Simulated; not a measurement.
# CH2ClNSSi: a spread of methods and bases

How do the results and run time of CH2ClNSSi respond when the settings are drawn wide?

Method: the settings change from run to run; program: unnamed code, Gaussian basis.

**1. The relaxed structure**

The structure was relaxed beforehand with PBE0-D4 in a triple-zeta def2 set.

SMILES `S[Si]1(Cl)C=N1`, 7 atoms, charge 0, spin multiplicity 1.

Atoms are counted from 1 here; the program's logs count them from 0.

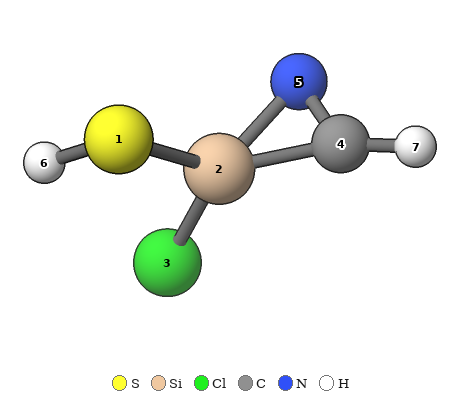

The structure; sulfur yellow, silicon light orange, chlorine green, carbon grey, nitrogen blue, hydrogen white; atoms are numbered from 1 in the order of the file.

**2. revPBE/aug-pcseg-2**

Options: charge -1, multiplicity 2, atoms shaken by 0.15 Å, D3(BJ) dispersion.

in.yaml

```yaml
crystal:
  periodic: [false, false, false]
  atoms:
    - {symbol: S, position_ang: [-1.606755, 0.081645, 0.997745]}
    - {symbol: Si, position_ang: [-0.052117, -0.085529, -0.042024]}
    - {symbol: Cl, position_ang: [0.815180, -1.833679, 1.330469]}
    - {symbol: C, position_ang: [1.047204, 0.939128, -0.764069]}
    - {symbol: N, position_ang: [0.382974, 0.113965, -1.397843]}
    - {symbol: H, position_ang: [-1.798200, -1.213799, 1.247537]}
    - {symbol: H, position_ang: [1.609772, 1.950530, -1.108772]}
basis:
  gaussian: {orbitals: aug-pcseg-2}
total_charge: -1
magnetization: {spin_polarized: true, initial_magnetization: 1}
hamiltonian: {xc: {name: revPBE}, dispersion: d3bj}
output: {forces: true}
```

The run is started by

```bash
> dft run in.yaml --threads 2 --pin off --events-out ev --progress --plain --max-ram 4352MiB
```

The program printed (excerpt; [...] marks lines left out):

```text
Functional definition: revPBE
  name "revPBE"
  cite "Zhang & Yang, Phys. Rev. Lett. 80, 890 (1998) doi:10.1103/PhysRevLett.80.890"
  cite "Perdew, Burke & Ernzerhof, Phys. Rev. Lett. 77, 3865 (1996) doi:10.1103/PhysRevLett.77.3865"
[...]
1485 factors; their error is unknown
[...]
a density is far from that of the atoms, so the factors are made again for it
1867 factors; integrals over basis functions are off by at most 9.8e-4 eV
[...]
mean field -33788.19667896 eV, -1241.6933254895 hartree, gradient 4.6e-6 eV, S^2 0.752623; 0 other end points of the search recorded, 0 dependent functions left out
[...]
reference -33788.19673910 eV, -1241.6933276996 hartree; 32, 31 occupied and 256, 257 virtual orbitals, 1867 factors
Total energy: -33788.74274142 eV, -1241.7133929146 hartree
Atom 0 at    -1.606755     0.081645     0.997745 Å, force    -5.575270     2.123815     2.934581 eV/Å
Atom 1 at    -0.052117    -0.085529    -0.042024 Å, force     0.544745    -4.387793    13.941112 eV/Å
Atom 2 at     0.815180    -1.833679     1.330469 Å, force    -0.053151     0.642821    -1.139789 eV/Å
Atom 3 at     1.047204     0.939128    -0.764069 Å, force     6.061885     8.030477     3.239435 eV/Å
Atom 4 at     0.382974     0.113965    -1.397843 Å, force     0.447726    -3.476020   -19.392718 eV/Å
Atom 5 at    -1.798200    -1.213799     1.247537 Å, force    -0.361397    -1.175250     0.132294 eV/Å
Atom 6 at     1.609772     1.950530    -1.108772 Å, force    -1.064537    -1.758050     0.285086 eV/Å
Dipole moment:    -0.477626    -0.856706     0.510391 e Å
```

Run time: 75 s. Hardware: 2 threads of Arm Neoverse V1, shared host; peak memory 1.4 GiB.

Largest force 19.707 eV/Å, ⟨S²⟩ 0.753.

**3. RPA/aug-pcseg-2**

Options: charge -1, multiplicity 2, density fitting with def2-universal-jkfit.

in.yaml

```yaml
crystal:
  periodic: [false, false, false]
  atoms:
    - {symbol: S, position_ang: [-1.851986, 0.115539, 0.930609]}
    - {symbol: Si, position_ang: [0.059711, -0.213005, 0.123148]}
    - {symbol: Cl, position_ang: [0.946086, -1.839559, 0.956201]}
    - {symbol: C, position_ang: [0.946361, 1.012523, -0.765370]}
    - {symbol: N, position_ang: [0.422377, 0.140151, -1.561220]}
    - {symbol: H, position_ang: [-2.010697, -1.167833, 1.297753]}
    - {symbol: H, position_ang: [1.549248, 1.884084, -1.026921]}
basis:
  gaussian: {orbitals: aug-pcseg-2, fitting: {mean_field: def2-universal-jkfit}}
total_charge: -1
magnetization: {spin_polarized: true, initial_magnetization: 1}
hamiltonian: {xc: {name: HF}}
correlation: {method: rpa}
```

Launched as before.

The program printed (excerpt; [...] marks lines left out):

```text
Functional definition: HF
  name "HF"
  cite "Fock, Z. Phys. 61, 126 (1930) doi:10.1007/BF01340294"
  parent pbe
[...]
572 factors; integrals over basis functions are off by at most 1.2e0 eV
[...]
mean field -33729.05153850 eV, -1239.5197816675 hartree, gradient 7.4e-8 eV, S^2 0.750225; 22 other end points of the search recorded, 0 dependent functions left out
17 core orbitals not correlated: weight in the atoms' cores, before any rotation towards them, 1.000 or more for the frozen orbitals, at most 0.000 for the correlated occupied ones
reference -33729.05153850 eV, -1239.5197816675 hartree; 15, 14 occupied and 256, 257 virtual orbitals, 572 factors
Total energy: -33754.74519753 eV, -1240.4640062212 hartree
```

Wall time 2 min (2 threads of Arm Neoverse V1, shared host); peak memory 0.71 GiB.

⟨S²⟩ 0.750.

**4. wB97X-V/cc-pVTZ-DK**

This run has atoms shaken by 0.03 Å, a grid of angular degree 11.

in.yaml

```yaml
crystal:
  periodic: [false, false, false]
  atoms:
    - {symbol: S, position_ang: [-1.850294, 0.122893, 0.909742]}
    - {symbol: Si, position_ang: [0.059371, -0.230466, 0.111930]}
    - {symbol: Cl, position_ang: [0.972859, -1.860004, 0.889469]}
    - {symbol: C, position_ang: [0.962360, 1.009162, -0.777834]}
    - {symbol: N, position_ang: [0.410424, 0.162519, -1.550971]}
    - {symbol: H, position_ang: [-1.943585, -1.132996, 1.245683]}
    - {symbol: H, position_ang: [1.543509, 1.910495, -1.071221]}
basis:
  gaussian: {orbitals: cc-pVTZ-DK, final_grid: {core_spheres: 5, valence_spheres: 4, degree: 11}}
hamiltonian: {xc: {name: wB97X-V}}
```

Same command.

The program printed (excerpt; [...] marks lines left out):

```text
Functional definition: wB97X-V
  name "wB97X-V"
  cite "Mardirossian & Head-Gordon, Phys. Chem. Chem. Phys. 16, 9904 (2014) doi:10.1039/C3CP54374A"
  cite "Becke, J. Chem. Phys. 107, 8554 (1997) doi:10.1063/1.475007"
  cite "Vydrov & Van Voorhis, J. Chem. Phys. 133, 244103 (2010) doi:10.1063/1.3521275"
[...]
      + integral(e_c_pw_opposite_spin*poly(b97_u_opposite, cos0, cos1)) + vv10(b, c)
1324 factors; their error is unknown
246 factors; integrals over basis functions are off by at most 2.3e-5 eV
[...]
mean field -33878.46105263 eV, -1245.0104800383 hartree, gradient 1.1e-5 eV, S^2 0.000000; 0 other end points of the search recorded, 0 dependent functions left out
reference -33878.46105134 eV, -1245.0104799911 hartree; 31, 31 occupied and 159, 159 virtual orbitals, 1324 factors
Total energy: -33878.46105134 eV, -1245.0104799911 hartree
Relativity: scalar
```

It took 6.5 s on 2 threads of Arm Neoverse V1, shared host; peak memory 0.44 GiB.

**5. B97M-V/6-31G**

This run has coordinates scaled by 1.12.

in.yaml

```yaml
crystal:
  periodic: [false, false, false]
  atoms:
    - {symbol: S, position_ang: [-2.074224, 0.129403, 1.042283]}
    - {symbol: Si, position_ang: [0.066877, -0.238566, 0.137925]}
    - {symbol: Cl, position_ang: [1.059616, -2.060306, 1.070945]}
    - {symbol: C, position_ang: [1.059925, 1.134026, -0.857215]}
    - {symbol: N, position_ang: [0.473062, 0.156969, -1.748566]}
    - {symbol: H, position_ang: [-2.251980, -1.307972, 1.453484]}
    - {symbol: H, position_ang: [1.735157, 2.110175, -1.150151]}
basis:
  gaussian: {orbitals: 6-31G}
hamiltonian: {xc: {name: B97M-V}}
output: {forces: true}
```

The command is unchanged.

The program printed (excerpt; [...] marks lines left out):

```text
Functional definition: B97M-V
  name "B97M-V"
  cite "Mardirossian & Head-Gordon, J. Chem. Phys. 142, 074111 (2015) doi:10.1063/1.4907719"
  cite "Becke, J. Chem. Phys. 107, 8554 (1997) doi:10.1063/1.475007"
  cite "Vydrov & Van Voorhis, J. Chem. Phys. 133, 244103 (2010) doi:10.1063/1.3521275"
  # Of w^i u^j: cxij and so on, Table III.
[...]
  gx(w, u) = cx00 + cx01*u + cx02*u^2 + (cx10 + cx11*u)*w
  gss(w, u) = css00 + css02*u^2 + css10*w + (css32*w^3 + css42*w^4)*u^2
  gos(w, u) = cos00 + cos01*u + cos03*u^3 + cos10*w + cos32*w^3*u^2
[...]
      + integral(e_c_pw_mod_opposite_spin*gos(b97_w_opposite, b97_u_opposite)) + vv10(b, c)
743 factors; integrals over basis functions are off by at most 3.2e-4 eV
[...]
mean field -33780.91690718 eV, -1241.4257988108 hartree, gradient 1.3e-5 eV, S^2 0.000000; 0 other end points of the search recorded, 0 dependent functions left out
[...]
reference -33780.91695571 eV, -1241.4258005945 hartree; 31, 31 occupied and 30, 30 virtual orbitals, 743 factors
Total energy: -33780.91695571 eV, -1241.4258005945 hartree
Atom 0 at    -2.074224     0.129403     1.042283 Å, force     1.092744    -2.264149     0.058561 eV/Å
Atom 1 at     0.066877    -0.238566     0.137925 Å, force     0.616045     1.107723    -0.986939 eV/Å
Atom 2 at     1.059616    -2.060306     1.070945 Å, force    -0.542987     1.051690    -0.508236 eV/Å
Atom 3 at     1.059925     1.134026    -0.857215 Å, force    -1.234341    -2.133240    -2.301438 eV/Å
Atom 4 at     0.473062     0.156969    -1.748566 Å, force     1.627135     2.814873     3.486130 eV/Å
Atom 5 at    -2.251980    -1.307972     1.453484 Å, force     0.212960     2.007054    -0.572222 eV/Å
Atom 6 at     1.735157     2.110175    -1.150151 Å, force    -1.771557    -2.583951     0.824143 eV/Å
Dipole moment:    -0.046963     0.288706     0.195612 e Å
```

Wall time 5.5 s (2 threads of Arm Neoverse V1, shared host).

Largest force 4.767 eV/Å, dipole 1.69 D.

**6. r2SCAN50/def2-TZVPD**

This run has charge +1, multiplicity 2, a grid of angular degree 47, relativity set to none.

in.yaml

```yaml
crystal:
  periodic: [false, false, false]
  atoms:
    - {symbol: S, position_ang: [-1.851986, 0.115539, 0.930609]}
    - {symbol: Si, position_ang: [0.059711, -0.213005, 0.123148]}
    - {symbol: Cl, position_ang: [0.946086, -1.839559, 0.956201]}
    - {symbol: C, position_ang: [0.946361, 1.012523, -0.765370]}
    - {symbol: N, position_ang: [0.422377, 0.140151, -1.561220]}
    - {symbol: H, position_ang: [-2.010697, -1.167833, 1.297753]}
    - {symbol: H, position_ang: [1.549248, 1.884084, -1.026921]}
basis:
  gaussian: {orbitals: def2-TZVPD, final_grid: {core_spheres: 20, valence_spheres: 16, degree: 47}}
total_charge: 1
magnetization: {spin_polarized: true, initial_magnetization: 1}
hamiltonian: {xc: {name: r2SCAN50}, pseudopotentials: {relativity: none}}
output: {forces: true}
```

The command is unchanged.

The program printed (excerpt; [...] marks lines left out):

```text
Functional definition: r2SCAN50
  name "r2SCAN50"
  cite "Bursch, Neugebauer, Ehlert & Grimme, J. Chem. Phys. 156, 134105 (2022) doi:10.1063/5.0086040"
  cite "Furness, Kaplan, Ning, Perdew & Sun, J. Phys. Chem. Lett. 11, 8208 (2020) doi:10.1021/acs.jpclett.0c02405"
  cite "Furness, Kaplan, Ning, Perdew & Sun, J. Phys. Chem. Lett. 11, 9248 (2020) doi:10.1021/acs.jpclett.0c03077"
  parent r2scan
[...]
1510 factors; their error is unknown
[...]
mean field -33783.89121377 eV, -1241.5351025621 hartree, gradient 4.2e-5 eV, S^2 0.768005; 0 other end points of the search recorded, 0 dependent functions left out
[...]
reference -33783.89122568 eV, -1241.5351029998 hartree; 31, 30 occupied and 196, 197 virtual orbitals, 1510 factors
Total energy: -33783.89122568 eV, -1241.5351029998 hartree
Atom 0 at    -1.851986     0.115539     0.930609 Å, force     0.897785     0.001617    -0.681326 eV/Å
Atom 1 at     0.059711    -0.213005     0.123148 Å, force    -2.323671    -3.573553     3.262064 eV/Å
Atom 2 at     0.946086    -1.839559     0.956201 Å, force    -0.367803     1.257127    -0.770112 eV/Å
Atom 3 at     0.946361     1.012523    -0.765370 Å, force    -0.174150    -0.826755    -5.038049 eV/Å
Atom 4 at     0.422377     0.140151    -1.561220 Å, force     1.792253     3.026050     2.568834 eV/Å
Atom 5 at    -2.010697    -1.167833     1.297753 Å, force     0.220902     0.180026     0.056034 eV/Å
Atom 6 at     1.549248     1.884084    -1.026921 Å, force    -0.045318    -0.064513     0.602555 eV/Å
Dipole moment:     0.232480     0.604914    -0.269769 e Å
```

Wall time 37 s (2 threads of Arm Neoverse V1, shared host); peak memory 1 GiB.

Largest force 5.368 eV/Å, ⟨S²⟩ 0.768.

(Continued in part 2 of 2.)
